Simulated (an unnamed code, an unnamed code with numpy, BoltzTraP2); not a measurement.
# TlBr: Seebeck coefficient, 600 K against p-type doping, fitted and tested on a withheld row

System: TlBr, 2 Tl and 2 Br in the cell, space group Cmcm. Cell as run: a = 6.313, b = 6.313, c = 4.729 Å, angles 90.0, 90.0, 140.4°, 4 atoms. From the study “Band extrema and thermoelectric coefficients of TlBr”.

Method: DFT LDA, scalar-relativistic, plane waves, PAW (unnamed code). Settings shared by all rows: cutoff 420 eV. Semilocal functionals usually give gaps that are too small, and light masses that are too light along with them. Spin–orbit coupling is left out, which can shift and split bands of the heavier elements.

Boltzmann transport in rigid bands with a constant relaxation time, without phonon drag. Mean of the diagonal.

Computed values, one withheld:

| p-type doping (cm⁻³) | Seebeck coefficient, 600 K (μV/K) |
| --- | --- |
| 1.000e17 | 723.6 |
| 1.000e18 | ? |
| 3.000e18 | 431.4 |
| 1.000e19 | 329.6 |
| 3.000e19 | 240.5 |
| 1.000e20 | 155.1 |
| 3.000e20 | 103.2 |
| 1.000e21 | 80.2 |

Q: What Seebeck coefficient, 600 K should the row at p-type doping = 1.000e18 cm⁻³ hold? Fit a suitable law to the other rows.

**Law.** For a non-degenerate semiconductor the Seebeck coefficient moves by (k/e) ln 10 = 198 μV/K for each decade of carriers, a straight line in log10 n. Only rows with |S| over 200 μV/K (a picked bound, near the onset of degeneracy) and past any maximum of |S| are used. In symbols, S = c0 + c1 log10 n, with Seebeck coefficient, 600 K in μV/K.

**Fit.** Least squares on 4 rows: the means are 18.4885 for log10 n and 431.275 for the value; the sums about the means are Sxx = 3.45453 and Sxy = -675.715. So c1 = Sxy/Sxx = -195.603 and c0 = 431.275 − c1 × 18.4885 = 4047.67.

| p-type doping (cm⁻³) | log10 n | computed | fit | computed − fit |
| --- | --- | --- | --- | --- |
| 1.000e17 | 17 | 723.6 | 722.42 | 1.18 |
| 3.000e18 | 18.477 | 431.4 | 433.51 | -2.11 |
| 1.000e19 | 19 | 329.6 | 331.21 | -1.61 |
| 3.000e19 | 19.477 | 240.5 | 237.91 | 2.59 |

The slope is -196 μV/K a decade, 99 % of the non-degenerate 198.

**Prediction.** At p-type doping = 1.000e18 cm⁻³, log10 n = 18, so the law predicts 526.82 μV/K. The computed value is 525.5 μV/K, 1.32 below the prediction (0.2 % of it). The row lies between fitted rows, so this is an interpolation. The miss is smaller than the rms residual of the fit, 1.95.

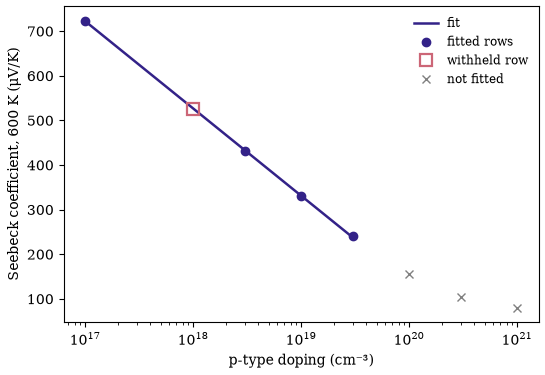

The rows, the fitted law and the withheld row.

Measured cost of this study's runs, whether or not they are used above (unnamed code, LDA, TlBr, 4 atoms, cutoff 420 eV), all on 2 threads of Intel Xeon 6975P-C (Granite Rapids), shared host:

| run | k-mesh | dense mesh | runs | wall time |
| --- | --- | --- | --- | --- |
| SCF | 4×4×4 | – | 1 | 1.2 s |
| cell relaxation | 8×8×6 | – | 3 | 7 to 19 s each |
| SCF, dense-mesh levels and bands, from a saved state | 8×8×6 | 14×14×12 | 1 | 17 s |
| SCF and states at listed k-points, from a saved state | 8×8×6 | – | 3 | 5.8 to 9.6 s each |

[Hosts, paths, dates, database ids (printed as entryN), source tags and the programs' standing remarks are cut or masked in the printed files.]
